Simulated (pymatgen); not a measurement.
# Ag₃AuS₂: powder lines when the lattice is scaled

Ag₃AuS₂ in the triclinic space group P1, a = 4.737 Å, b = 4.872 Å, c = 5.845 Å, α = 88.5°, β = 85.0° and γ = 81.0° (computed by DFT). Kinematic patterns for Cu Kα₁ radiation (1.5406 Å), computed for this cell and for copies with all axes scaled by −2.0 % and +0.5 %.

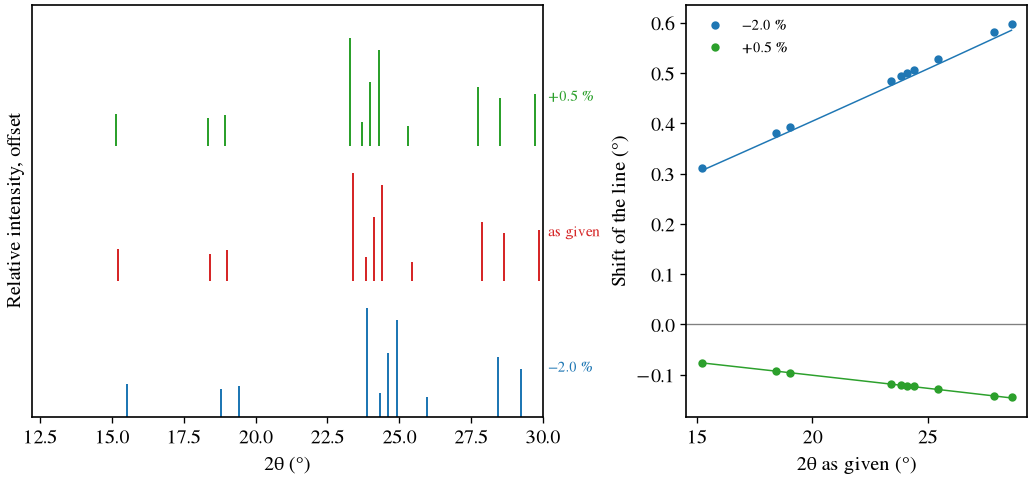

When every axis shrinks by 2.0 %, (001) at 15.21° moves by 0.31° and (11̄0) at 28.64° by 0.60°. Differentiating Bragg's law gives Δ(2θ) = −2 tan θ · Δd/d (the curves on the right), so the same strain shifts lines at high angles most. That's why lattice constants are best taken from them. Whether Ag₃AuS₂ takes this structure at room conditions isn't tested here.

Run times and hardware (pymatgen, X-ray powder pattern, Ag3AuS2): 3 runs, 2.9 s each, on 1 thread of AMD EPYC 9R14 (Zen 4), shared host.
